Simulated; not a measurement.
# Atoms in CdO

Monteponite (CdO) (space group Fm3̄m, No. 225), a = 4.768 Å. Cell and atoms were relaxed with PBE.

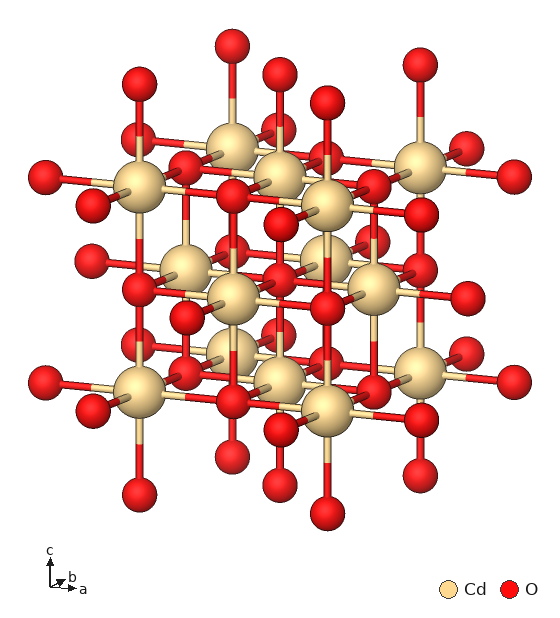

Atoms beyond the cell are drawn where they complete the neighbours of those inside.

Each Cd has six O neighbours, 2.38 Å away, at the corners of a regular octahedron. The CdO₆ octahedra share edges and corners with one another. Each O is bound to six Cd. Taken together, the bonds run through the whole crystal in three dimensions.

With 4 formula units in a cell of 108.4 Å³ the density is 7.87 g/cm³.

Cost of the run (cell relaxation, PBE, CdO, 2 atoms, k-mesh 16×16×16, cutoff 420 eV): 6.9 s of wall time on 4 threads of Arm Neoverse V1, shared host.
